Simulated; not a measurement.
# NaCrGe2O6: which magnetic order is lowest

Does NaCrGe2O6 prefer parallel or opposed moments?

Calculated with an electronic-structure code; PBEsol with U = 3.5 eV on Cr d; plane-wave spin-polarised DFT, collinear, default PAW files, self-consistent single point.

## Step 1: The starting structure

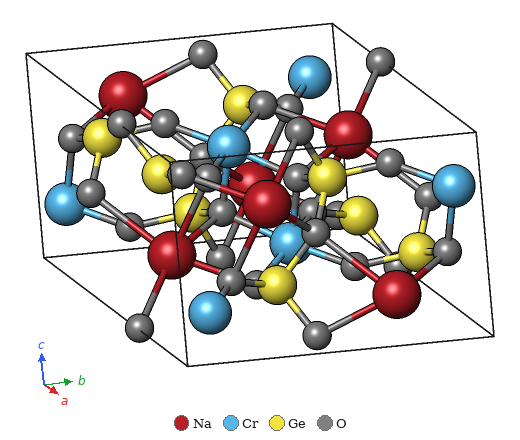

The cell as given, slightly off an axis (sodium red, chromium blue, germanium yellow, oxygen grey). This picture shows the conventional cell, with its axes. Some periodic images of atoms are drawn too.

## Step 2: Order 1, typed as ferro ++

A self-consistent run from these starting moments shows which magnetic state they lead to.

All moments start parallel, the simplest order.

input.yaml

```yaml
crystal:
  lattice:
    - [4.95755, -4.42205, 0.0]
    - [4.95755, 4.42205, 0.0]
    - [-1.6460647892, 0.0, 5.2054405154]
  atoms:
    - { symbol: Na, position: [0.3024, 0.6976, 0.75] }
    - { symbol: Na, position: [0.6976, 0.3024, 0.25] }
    - { symbol: Cr, position: [0.08774, 0.91226, 0.25], spin: 3.0 }
    - { symbol: Cr, position: [0.91226, 0.08774, 0.75], spin: 3.0 }
    - { symbol: Ge, position: [0.19423, 0.38677, 0.22762] }
    - { symbol: Ge, position: [0.61323, 0.80577, 0.27238] }
    - { symbol: Ge, position: [0.80577, 0.61323, 0.77238] }
    - { symbol: Ge, position: [0.38677, 0.19423, 0.72762] }
    - { symbol: O, position: [0.0242, 0.1868, 0.1284] }
    - { symbol: O, position: [0.8132, 0.9758, 0.3716] }
    - { symbol: O, position: [0.9758, 0.8132, 0.8716] }
    - { symbol: O, position: [0.1868, 0.0242, 0.6284] }
    - { symbol: O, position: [0.0859, 0.6335, 0.3085] }
    - { symbol: O, position: [0.3665, 0.9141, 0.1915] }
    - { symbol: O, position: [0.9141, 0.3665, 0.6915] }
    - { symbol: O, position: [0.6335, 0.0859, 0.8085] }
    - { symbol: O, position: [0.3502, 0.3756, 0.0069] }
    - { symbol: O, position: [0.6244, 0.6498, 0.4931] }
    - { symbol: O, position: [0.6498, 0.6244, 0.9931] }
    - { symbol: O, position: [0.3756, 0.3502, 0.5069] }
magnetization:
  spin_polarized: true
kpoints:
  mp_grid: { grid: [4, 4, 6] }
hamiltonian:
  xc: pbesol
  hubbard:
    sites: [{ species: Cr, l: d, u_eff: 3.5 }]
    projectors: ortho-atomic
scf:
  occupations: { method: fermi_dirac, width: 0.1 }
checkpoint:
  write: ground.run
  compress: false
  write_wavefunctions: false
  write_every: 100000
```

Started as:

```bash
dft run input.yaml --threads 16 --pin off --max-ram 30720MiB --backend cpu --events-out ev --progress --plain --runs-dir out
```

Numbers of over 12 decimals in the logs are rounded to 6 here.

What it wrote:

```text
Engine: dft, aarch64-unknown-linux-gnu
Pseudopotentials: kind: paw
Pseudopotential: Na, paw, valence charge 9, recommended cutoff 420 eV (normal), Na.paw
Pseudopotential: Cr, paw, valence charge 14, recommended cutoff 420 eV (normal), Cr.paw
Pseudopotential: Ge, paw, valence charge 14, recommended cutoff 420 eV (normal), Ge.paw
Pseudopotential: O, paw, valence charge 6, recommended cutoff 420 eV (normal), O.paw
Functional definition: PBEsol
  exchange = pbesol_x
  correlation = pbesol_c
Crystal: 20 atoms, lattice volume = 228.233 Å³
Basis set: ecut = 420 eV, 4449 PW (Γ)
Bands: 110, of which v1, the nominal top of the filled ones, is band 87 counted from 1 (86 counted from 0)
Symmetry: 4 space group operations
Space group: C2/c (ITA 15), of the structure as read, at distance tolerance 6.1e-5 Å
Magnetic group: BNS 15.85 (UNI 92), of the structure as read, at distance tolerance 6.1e-5 Å
k-points: 34 of 96
Non-local potential: Na, projectors of the file, l = 0: 3, l = 1: 2, l = 2: 1
Non-local potential: Cr, projectors of the file, l = 0: 3, l = 1: 2, l = 2: 3, l = 3: 1
Non-local potential: Ge, projectors of the file, l = 0: 2, l = 1: 2, l = 2: 3, l = 3: 1
Non-local potential: O, projectors of the file, l = 0: 2, l = 1: 2, l = 2: 1
PAW form: soft (Blöchl's): semilocal exchange-correlation on the pseudo side does not see the compensation charge
PAW frozen core: Na, regenerated for the run's functional, and the local potential with it (the file was generated under x = pbe(κ = 0.804, μ = 0.219515), c = pbe(β = 0.066725))
PAW frozen core: Cr, regenerated for the run's functional, and the local potential with it (the file was generated under x = pbe(κ = 0.804, μ = 0.219515), c = pbe(β = 0.066725))
PAW frozen core: Ge, regenerated for the run's functional, and the local potential with it (the file was generated under x = pbe(κ = 0.804, μ = 0.219515), c = pbe(β = 0.066725))
PAW frozen core: O, regenerated for the run's functional, and the local potential with it (the file was generated under x = pbe(κ = 0.804, μ = 0.219515), c = pbe(β = 0.066725))
PAW one-centre angular grid: Na, 110 points (default); XC on 64 Gauss nodes
PAW one-centre angular grid: Cr, 590 points (default); XC on 64 Gauss nodes
PAW one-centre angular grid: Ge, 590 points (default); XC on 64 Gauss nodes
PAW one-centre angular grid: O, 110 points (default); XC on 64 Gauss nodes
Initial density: superposition of atomic densities (chi_scale 0.1, normalization cell, long waves kept (reshape's long-wave potential 0.07 eV rms))
Starting moments: Σ|m| = 6 μB on 2 of 20 sites
Initial wavefunctions: pseudopotential atomic-orbital guess
Functional: x = pbesol(κ = 0.804, μ = 0.123457), c = pbesol(β = 0.046)
SCF iter   1: F=—  HF=-33396.559496 eV  |F-HF|=—  |Δ(HF+E_count)|=         —  Δρ=4.55e-2 (↑4.55e-2 ↓4.32e-2)  dr2=1.12e1  dr2_m=5.40e-1  M=6.000 μB ∫|m|=7.059 μB  β_m=1.00  ethr=3.10e-3  ⟨swp⟩=5.6  Hψ=25585  notcnv=0  defer=107
preconditioner: auto → Resta (q_TF=auto, 2.608 Å⁻¹)  ε∞=3.4  [insulator: Δε(μ)=0.909 eV  Ē_g=19.755 eV  σ=0.100 eV  W_gap=0.97  n_scr=64 (ndim 8)  ℏωp=30.5 eV  f_vac=0.001  D(μ)=0.07/eV (n_scr^D=0)  ε∞_Penn≈3.4]
spin=Collinear: Resta preconditioning applied to the charge; magnetization (m = ρ↑ − ρ↓) channel mixes plain (no charge-response kernel on spin).
SCF iter   2: F=—  HF=-33396.017467 eV  |F-HF|=—  |Δ(HF+E_count)|=   5.42e-1  Δρ=2.89e-2 (↑2.89e-2 ↓2.78e-2)  dr2=4.93e0  dr2_m=2.10e-2  M=6.000 μB ∫|m|=7.017 μB  β_m=0.30  ethr=3.10e-3  ⟨swp⟩=2.6  Hψ=14328  notcnv=0  defer=978
SCF iter   3: F=—  HF=-33395.420312 eV  |F-HF|=—  |Δ(HF+E_count)|=   5.97e-1  Δρ=1.11e-2 (↑1.11e-2 ↓1.07e-2)  dr2=6.08e-1  dr2_m=1.49e-2  M=6.000 μB ∫|m|=6.937 μB  β_m=0.30  ethr=2.83e-3  ⟨swp⟩=2.1  Hψ=12883  notcnv=0  defer=978
SCF iter   4: F=—  HF=-33395.643832 eV  |F-HF|=—  |Δ(HF+E_count)|=   2.24e-1  Δρ=6.60e-3 (↑6.60e-3 ↓4.79e-3)  dr2=1.93e-1  dr2_m=1.82e-2  M=6.000 μB ∫|m|=6.832 μB  β_m=0.30  ethr=3.50e-4  ⟨swp⟩=2.1  Hψ=9164  notcnv=0  defer=962
SCF iter   5: F=—  HF=-33395.800969 eV  |F-HF|=—  |Δ(HF+E_count)|=   1.57e-1  Δρ=3.85e-3 (↑3.85e-3 ↓2.65e-3)  dr2=4.39e-2  dr2_m=1.14e-2  M=6.000 μB ∫|m|=6.776 μB  β_m=0.30  ethr=1.11e-4  ⟨swp⟩=2.2  Hψ=9569  notcnv=0  defer=959
SCF iter   6: F=—  HF=-33395.907745 eV  |F-HF|=—  |Δ(HF+E_count)|=   1.07e-1  Δρ=2.63e-3 (↑1.50e-3 ↓2.63e-3)  dr2=7.03e-3  dr2_m=6.82e-3  M=6.000 μB ∫|m|=6.740 μB  β_m=0.30  ethr=2.53e-5  ⟨swp⟩=2.2  Hψ=12635  notcnv=0  defer=959
SCF iter   7: F=—  HF=-33395.964403 eV  |F-HF|=—  |Δ(HF+E_count)|=   5.67e-2  Δρ=1.94e-3 (↑1.94e-3 ↓1.88e-3)  dr2=7.95e-4  dr2_m=7.27e-3  M=6.000 μB ∫|m|=6.690 μB  β_m=0.30  ethr=4.04e-6  ⟨swp⟩=2.0  Hψ=13439  notcnv=0  defer=955
SCF iter   8: F=—  HF=-33395.996674 eV  |F-HF|=—  |Δ(HF+E_count)|=   3.23e-2  Δρ=1.89e-3 (↑1.89e-3 ↓1.52e-3)  dr2=5.88e-4  dr2_m=6.03e-3  M=6.000 μB ∫|m|=6.653 μB  β_m=0.30  ethr=4.57e-7  ⟨swp⟩=2.0  Hψ=12441  notcnv=0  defer=955
SCF iter   9: F=—  HF=-33396.014920 eV  |F-HF|=—  |Δ(HF+E_count)|=   1.82e-2  Δρ=1.54e-3 (↑1.54e-3 ↓1.38e-3)  dr2=1.72e-4  dr2_m=4.43e-3  M=6.000 μB ∫|m|=6.625 μB  β_m=0.30  ethr=3.38e-7  ⟨swp⟩=2.2  Hψ=12456  notcnv=0  defer=955
SCF iter  10: F=—  HF=-33396.025310 eV  |F-HF|=—  |Δ(HF+E_count)|=   1.04e-2  Δρ=1.29e-3 (↑1.29e-3 ↓1.22e-3)  dr2=5.62e-5  dr2_m=3.27e-3  M=6.000 μB ∫|m|=6.602 μB  β_m=0.30  ethr=9.87e-8  ⟨swp⟩=2.5  Hψ=12632  notcnv=0  defer=954
SCF iter  11: F=—  HF=-33396.031304 eV  |F-HF|=—  |Δ(HF+E_count)|=   5.99e-3  Δρ=1.10e-3 (↑1.10e-3 ↓1.05e-3)  dr2=1.80e-5  dr2_m=2.42e-3  M=6.000 μB ∫|m|=6.583 μB  β_m=0.30  ethr=3.23e-8  ⟨swp⟩=2.0  Hψ=13091  notcnv=0  defer=952
SCF iter  12: F=—  HF=-33396.034855 eV  |F-HF|=—  |Δ(HF+E_count)|=   3.55e-3  Δρ=9.91e-4 (↑9.91e-4 ↓8.62e-4)  dr2=5.48e-5  dr2_m=1.79e-3  M=6.000 μB ∫|m|=6.566 μB  β_m=0.30  ethr=1.04e-8  ⟨swp⟩=2.5  Hψ=12896  notcnv=0  defer=952
Mixer restart at iter 12: flushing history
spin-set hold released at iteration 12 (site moments contracting): the magnetisation degrees of freedom join the quasi-Newton model from the next iteration; the mixer history was flushed
SCF iter  13: F=—  HF=-33396.036991 eV  |F-HF|=—  |Δ(HF+E_count)|=   2.14e-3  Δρ=8.73e-4 (↑8.73e-4 ↓7.04e-4)  dr2=9.70e-5  dr2_m=1.30e-3  M=6.000 μB ∫|m|=6.553 μB  β_m=0.54  ethr=1.04e-8  ⟨swp⟩=2.5  Hψ=12753  notcnv=0  defer=952
SCF iter  14: F=—  HF=-33396.040240 eV  |F-HF|=—  |Δ(HF+E_count)|=   3.25e-3  Δρ=3.16e-4 (↑1.14e-4 ↓3.16e-4)  dr2=1.30e-4  dr2_m=7.91e-5  M=6.000 μB ∫|m|=6.510 μB  β_m=0.60  ethr=1.04e-8  ⟨swp⟩=3.4  Hψ=15251  notcnv=0  defer=950
SCF iter  15: F=—  HF=-33396.040294 eV  |F-HF|=—  |Δ(HF+E_count)|=   5.37e-5  Δρ=1.41e-4 (↑1.41e-4 ↓6.43e-5)  dr2=1.58e-5  dr2_m=2.16e-5  M=6.000 μB ∫|m|=6.500 μB  β_m=0.70  ethr=1.04e-8  ⟨swp⟩=2.1  Hψ=12912  notcnv=0  defer=946
SCF iter  16: F=—  HF=-33396.040309 eV  |F-HF|=—  |Δ(HF+E_count)|=   1.48e-5  Δρ=4.19e-5 (↑9.88e-6 ↓4.19e-5)  dr2=3.01e-6  dr2_m=1.11e-6  M=6.000 μB ∫|m|=6.497 μB  β_m=0.74  ethr=9.07e-9  ⟨swp⟩=2.4  Hψ=12503  notcnv=0  defer=946
SCF iter  17: F=—  HF=-33396.040309 eV  |F-HF|=—  |Δ(HF+E_count)|=   4.36e-7  Δρ=1.50e-5 (↑1.50e-5 ↓7.50e-6)  dr2=8.92e-7  dr2_m=7.43e-8  M=6.000 μB ∫|m|=6.496 μB  β_m=0.64  ethr=1.73e-9  ⟨swp⟩=2.0  Hψ=9974  notcnv=0  defer=946
SCF iter  18: F=-33396.040309 eV  HF=-33396.040309 eV  |F-HF|=9.64e-9  |Δ(HF+E_count)|=   1.94e-7  Δρ=3.28e-6 (↑3.28e-6 ↓2.59e-6)  dr2=6.37e-9  dr2_m=1.55e-8  M=6.000 μB ∫|m|=6.496 μB  ethr=5.75e-11  ⟨swp⟩=1.5  Hψ=19402  notcnv=0
SCF 1 converged in 18 iterations: F = -33396.040309 eV  dr2 = 6.37e-9
  greatest PAW one-centre occupation: 1.000 electrons in one spin orbital (limit 2), on the Cr atom at site 3 (counted from 0), in its partial waves of l = 0
SCF converged after 18 iterations
Magnetization: 6.0000 μB (90.0000 up, 84.0000 down)
Absolute magnetization: 6.5076 μB (∫|ρ↑−ρ↓|, with the PAW one-centre terms)
Spin contamination: 0.0591 ħ² per cell (⟨S²⟩ above its minimum at these occupations)
Per-site moments (μB) at R_I (Å): [(0.00116628, 0.991494), (0.00116628, 0.991494), (2.428046, 0.804594), (2.428046, 0.804594), (0.00311873, 0.708281), (0.00311873, 0.708281), (0.00311873, 0.708281), (0.00311873, 0.708281), (-0.028152, 0.723515), (-0.028152, 0.723515), (-0.028152, 0.723515), (-0.028152, 0.723515), (-0.0016612, 0.708281), (-0.0016612, 0.708281), (-0.0016612, 0.708281), (-0.0016612, 0.708281), (0.00299528, 0.718660), (0.00299528, 0.718660), (0.00299528, 0.718660), (0.00299528, 0.718660)]
Free energy (F): -33396.040309 eV
Harris-Foulkes:  -33396.040309 eV  (|F-HF|=9.64e-9)
Internal energy: -33396.040307 eV  (E = F + TS)
E sigma→0 (E₀):  -33396.040308 eV
Entropy (-TS):   -0.000002 eV (-0.000 meV/atom)
Fermi energy:    8.491321 eV
--- Per-component energies (eV) ---
  E_band       = -1623.566910
  E_kinetic    = 3472.198202
  E_local      = -19809.835724  (includes V_loc(G=0)·N_el)
  E_nonlocal   = 2686.380426
  E_hartree    = 8069.898962
  E_xc         = -1522.244661
  E_vxc        = -1828.557756  (∫ρ·V_xc dr)
  E_hubbard    = 3.628200  (on-site DFT+U / exact-exchange correction)
  E_vhub       = -7.674787  (the Hubbard potential's part of the band-sum identity)
  E_paw        = -12612.989458  (= ΣΔE_a)
  E_vpaw       = -2275.902601  (= ΣTr[D̂ρ^β])
  E_aug_tail   = 0.030956  (compensation charges beyond the density's cutoff)
  E_ewald      = -13687.631795
  E_core_change = 4.524586  (= ΣΔE_core)
  E_smearing   = -0.000002  (= −TS)
  E_closure    = 0.000000  (closes the sum)
  Σ components = -33396.040309   (vs F -33396.040309, Δ=0.00e0)
Occupation matrices written to <dir>
```

Elapsed: 20 s, on 16 threads of Arm Neoverse V1, shared host; peak memory 3.4 GiB; 4.8 min of CPU time.

In the SCF lines HF is the Harris–Foulkes energy and dr2 the Hartree energy of the density residual, in eV; the loop may stop once dr2 is under the threshold and the program's other checks hold. Hψ counts applications of the Hamiltonian.

Site moment by atom:

| atom | site moment (μB) |
| --- | --- |
| Na1 | 0.00 |
| Na2 | 0.00 |
| Cr3 | 2.43 |
| Cr4 | 2.43 |
| Ge5 | 0.00 |
| Ge6 | 0.00 |
| Ge7 | 0.00 |
| Ge8 | 0.00 |
| O9 | -0.03 |
| O10 | -0.03 |
| O11 | -0.03 |
| O12 | -0.03 |
| O13 | 0.00 |
| O14 | 0.00 |
| O15 | 0.00 |
| O16 | 0.00 |
| O17 | 0.00 |
| O18 | 0.00 |
| O19 | 0.00 |
| O20 | 0.00 |

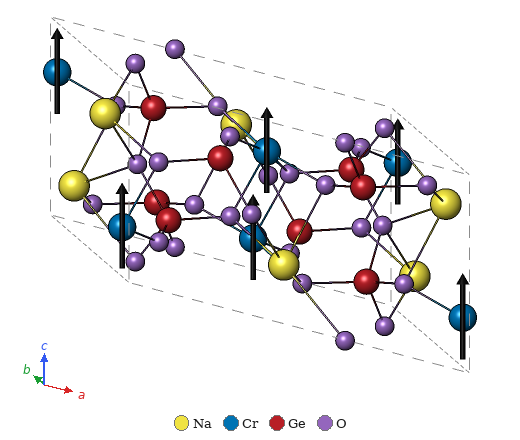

Site moment as arrows, the longest 2.43 μB. Up and down stand for the sign. Arrows give size and sign along the axis of quantisation, drawn up and down the page. Some periodic images of atoms are drawn too.

The run ends ferromagnetic, with moments up to 2.43 μB.

## Step 3: Run 2 (antiferro +−)

Now an order with opposed moments, at the same cutoff and smearing.

The shells start from the occupation matrices of the lowest run so far, in the hope that the orders share one orbital state.

Changes to input.yaml since step 2:

```diff
@@ -9,3 +9,3 @@
     - { symbol: Cr, position: [0.08774, 0.91226, 0.25], spin: 3.0 }
-    - { symbol: Cr, position: [0.91226, 0.08774, 0.75], spin: 3.0 }
+    - { symbol: Cr, position: [0.91226, 0.08774, 0.75], spin: -3.0 }
     - { symbol: Ge, position: [0.19423, 0.38677, 0.22762] }
@@ -33,3 +33,34 @@
   hubbard:
-    sites: [{ species: Cr, l: d, u_eff: 3.5 }]
+    occupation_matrices:
+      a2_more:
+        matrix:
+          - [0.4365, 0.2626, 0.0, -0.0189, 0.0]
+          - [0.2626, 0.8601, 0.0, 0.0075, 0.0]
+          - [0.0, 0.0, 0.9355, 0.0, -0.178]
+          - [-0.0189, 0.0075, 0.0, 0.9842, 0.0]
+          - [0.0, 0.0, -0.178, 0.0, 0.3715]
+      a2_less:
+        matrix:
+          - [0.1916, -0.0537, 0.0, 0.0035, 0.0]
+          - [-0.0537, 0.1034, 0.0, -0.0024, 0.0]
+          - [0.0, 0.0, 0.0886, 0.0, 0.0367]
+          - [0.0035, -0.0024, 0.0, 0.0836, 0.0]
+          - [0.0, 0.0, 0.0367, 0.0, 0.211]
+      a3_more:
+        matrix:
+          - [0.4365, 0.2626, 0.0, -0.0189, 0.0]
+          - [0.2626, 0.8601, 0.0, 0.0075, 0.0]
+          - [0.0, 0.0, 0.9355, 0.0, -0.178]
+          - [-0.0189, 0.0075, 0.0, 0.9842, 0.0]
+          - [0.0, 0.0, -0.178, 0.0, 0.3715]
+      a3_less:
+        matrix:
+          - [0.1916, -0.0537, 0.0, 0.0035, 0.0]
+          - [-0.0537, 0.1034, 0.0, -0.0024, 0.0]
+          - [0.0, 0.0, 0.0886, 0.0, 0.0367]
+          - [0.0035, -0.0024, 0.0, 0.0836, 0.0]
+          - [0.0, 0.0, 0.0367, 0.0, 0.211]
+    sites:
+      - { site: 2, l: d, u_eff: 3.5, starting_ns: [{ spin: up, occupation_matrix: a2_more }, { spin: down, occupation_matrix: a2_less }] }
+      - { site: 3, l: d, u_eff: 3.5, starting_ns: [{ spin: up, occupation_matrix: a3_less }, { spin: down, occupation_matrix: a3_more }] }
     projectors: ortho-atomic
@@ -37,2 +68,3 @@
   occupations: { method: fermi_dirac, width: 0.1 }
+  lower_state_search: "off"
 checkpoint:
```

What it wrote:

```text
[...]
Crystal: 20 atoms, lattice volume = 228.233 Å³
Basis set: ecut = 420 eV, 4449 PW (Γ)
Bands: 110, of which v1, the nominal top of the filled ones, is band 87 counted from 1 (86 counted from 0)
Symmetry: 2 space group operations
[...]
k-points: 34 of 96 (time reversal used)
[...]
Starting moments: Σ|m| = 6 μB on 2 of 20 sites
Starting magnetic order: antiferromagnet; an inversion exchanges its spin sublattices: spin-degenerate at every k-point
[...]
SCF iter   1: F=—  HF=-33398.351944 eV  |F-HF|=—  |Δ(HF+E_count)|=         —  Δρ=4.55e-2 (↑4.55e-2 ↓4.55e-2)  dr2=1.14e1  dr2_m=5.92e-1  M=-0.000 μB ∫|m|=6.401 μB  β_m=1.00  ethr=3.10e-3  ⟨swp⟩=5.6  Hψ=25775  notcnv=0  defer=104
[...]
SCF iter  15: F=—  HF=-33396.027438 eV  |F-HF|=—  |Δ(HF+E_count)|=   5.62e-5  Δρ=8.01e-5 (↑8.01e-5 ↓8.01e-5)  dr2=3.44e-8  dr2_m=1.34e-5  M=-0.000 μB ∫|m|=6.423 μB  β_m=0.30  ethr=4.49e-11  ⟨swp⟩=3.0  Hψ=19584  notcnv=0
[...]
spin-set hold released at iteration 15 (site moments' squared step at or under half its running peak, from the soft ceiling on): the magnetisation degrees of freedom join the quasi-Newton model from the next iteration; the mixer history was flushed
SCF iter  16: F=—  HF=-33396.027469 eV  |F-HF|=—  |Δ(HF+E_count)|=   3.07e-5  Δρ=6.82e-5 (↑6.82e-5 ↓6.82e-5)  dr2=1.02e-7  dr2_m=9.70e-6  M=-0.000 μB ∫|m|=6.422 μB  β_m=0.65  ethr=1.97e-11  ⟨swp⟩=3.0  Hψ=19584  notcnv=0
[...]
SCF iter  19: F=-33396.027509 eV  HF=-33396.027509 eV  |F-HF|=1.01e-8  |Δ(HF+E_count)|=   1.45e-8  Δρ=1.69e-6 (↑1.69e-6 ↓1.69e-6)  dr2=1.45e-8  dr2_m=2.12e-9  M=-0.000 μB ∫|m|=6.417 μB  ethr=1.97e-11  ⟨swp⟩=1.0  Hψ=21866  notcnv=0
SCF 1 converged in 19 iterations: F = -33396.027509 eV  dr2 = 1.45e-8
[...]
SCF converged after 19 iterations
Magnetization: -0.0000 μB (87.0000 up, 87.0000 down)
Absolute magnetization: 6.4333 μB (∫|ρ↑−ρ↓|, with the PAW one-centre terms)
[...]
Per-site moments (μB) at R_I (Å): [(0.000505173, 0.991494), (-0.000505173, 0.991494), (2.421701, 0.804594), (-2.421701, 0.804594), (0.00109465, 0.708281), (0.00109465, 0.708281), (-0.00109465, 0.708281), (-0.00109465, 0.708281), (-0.00359478, 0.723515), (-0.00359478, 0.723515), (0.00359478, 0.723515), (0.00359478, 0.723515), (-0.00283707, 0.708281), (-0.00283707, 0.708281), (0.00283707, 0.708281), (0.00283707, 0.708281), (0.000626102, 0.718660), (0.000626102, 0.718660), (-0.000626102, 0.718660), (-0.000626102, 0.718660)]
Free energy (F): -33396.027509 eV
[...]
Internal energy: -33396.027508 eV  (E = F + TS)
E sigma→0 (E₀):  -33396.027508 eV
Entropy (-TS):   -0.000001 eV (-0.000 meV/atom)
Fermi energy:    8.556679 eV
[...]
--- Specified on-site occupations, and those of the state reported ---
  electrons in the specified blocks: 8.5320 specified, 8.5323 found
  site 2 (l=d) ↑: largest change of an orbital's occupation 0.0033; electrons 3.5878 specified, 3.5840 found; spectral distance 0.0034
  site 3 (l=d) ↓: largest change of an orbital's occupation 0.0033; electrons 3.5878 specified, 3.5840 found; spectral distance 0.0034
[...]
Occupation matrices written to <dir>
```

Elapsed: 36 s, on 16 threads; peak memory 3 GiB; 9.3 min of CPU time.

Site moment by atom:

| atom | site moment (μB) |
| --- | --- |
| Na1 | 0.00 |
| Na2 | 0.00 |
| Cr3 | 2.42 |
| Cr4 | -2.42 |
| Ge5 | 0.00 |
| Ge6 | 0.00 |
| Ge7 | 0.00 |
| Ge8 | 0.00 |
| O9 | 0.00 |
| O10 | 0.00 |
| O11 | 0.00 |
| O12 | 0.00 |
| O13 | 0.00 |
| O14 | 0.00 |
| O15 | 0.00 |
| O16 | 0.00 |
| O17 | 0.00 |
| O18 | 0.00 |
| O19 | 0.00 |
| O20 | 0.00 |

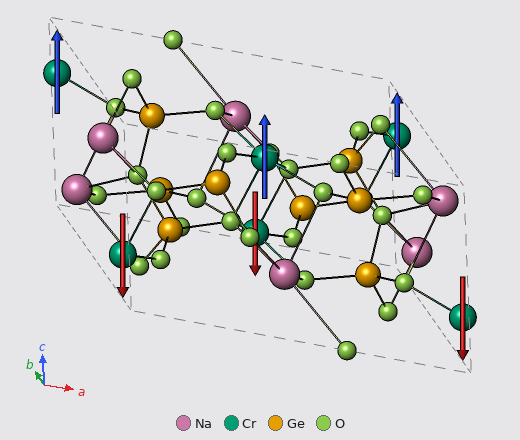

Site moment as arrows, the longest 2.42 μB. Up and down stand for the sign. Arrows give size and sign along the axis of quantisation, drawn up and down the page. The two directions have two colours. Some periodic images of atoms are drawn too.

The run ends antiferromagnetic, with moments up to 2.42 μB, 0.640 meV an atom above the first run in free energy.

## Step 4: Energies of the orders

Lowest of the starts tried; no proof of the ground state. Ranking, by row:

| typed order | final state | order kept | energy over the lowest (meV an atom) | energy (meV a magnetic atom) | largest moment (μB) | net moment (μB a cell) | atoms |
| --- | --- | --- | --- | --- | --- | --- | --- |
| ferro ++ | ferromagnetic | yes | 0 | 0 | 2.428 | 6 | 20 |
| antiferro +- | antiferromagnetic | yes | 0.64 | 6.4 | 2.422 | 0 | 20 |

## Step 5: Results

```
lowest state found                : ferromagnetic (typed ferro ++)
largest site moment in that state : 2.43 μB
net moment a cell in that state   : 6 μB
next state                        : antiferromagnetic, 6.40 meV a magnetic atom higher
```

Of the runs that finished, the ferromagnetic state from the start «ferro ++» lies lowest, with moments up to 2.43 μB, 6.4 meV a magnetic atom below the next, an antiferromagnetic state. The moments on Cr change by no more than 1 % between the orders, so they keep their size.

What this leaves open: Only 2 distinct collinear end states were compared; further patterns, canted and longer-period orders are not in the ranking. The cell is a database entry; whether it is the phase that this substance takes at low temperature was not checked, so the results belong to this structure alone.

[Logs and program files are shortened in this print: banners, set-up blocks, solver, clock and traceback lines can be left out without a mark of their own.]

[Logs are printed without paths, hosts, clocks, repeated set-up lines and the standing remarks that a program may print on its own settings, such as how far it seeks lower states.]

[Hosts, paths, dates, database ids (printed as entryN), source tags and the programs' standing remarks are cut or masked in the printed files.]

[Where a cell is said to come from a database of computed structures, the database is the Materials Project.]
